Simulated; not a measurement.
# From density of states to photoemission: Cs₃Bi

Cs₃Bi in the cubic space group Fm3̄m, with a = 9.393 Å. Calculated with the r²SCAN functional (a plane-wave cutoff of 500 eV and 6 × 6 × 6 k-points); the density of states was taken on 8 × 8 × 8 k-points. Each shell's density of states is weighted with its atomic cross section and its angular factor (linearly polarised light, analyser at 30°) and broadened (Gaussian of 0.6 eV, Lorentzian of 0.1 eV).

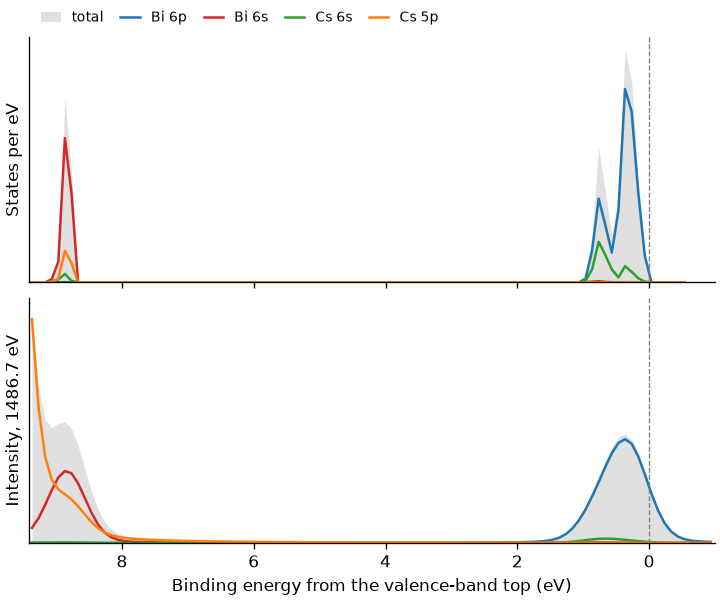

Of the filled states in the plot 20 % are Bi 6s, but they give 30 % of the intensity that these states yield at 1486.7 eV, since their cross section per electron is the larger one. In the plot the spectrum peaks at 0.4 eV (Bi 6p, 95 %) and 8.9 eV (Bi 6s, 59 %). Other strong lines lie outside the plot: Cs 5p at 9.9 eV, Bi 5d at 21.5 eV and Cs 5s at 23.5 eV. Measured levels of such inner shells lie deeper. Spin–orbit coupling, left out here, splits the Cs 5p and Bi 5d lines. With the lifetime broadening chosen here, their tails reach into the plot and count in the shares.

Measured spectra hold satellites and a background too, and their peaks are shifted by self-energy effects. Spin–orbit coupling is left out. It splits the 6p states of Bi by over 1 eV, so the real states there look different. The Cs 5p level splits in two as well. The structure is taken as given: this run doesn't tell whether it is the form that the compound takes at room conditions.

The run (SCF, bands and DOS, r2SCAN, Cs3Bi, 4 atoms, k-mesh 6×6×6, cutoff 500 eV, dense mesh 8×8×8) took 14 s on 8 threads of Arm Neoverse N1, shared host.
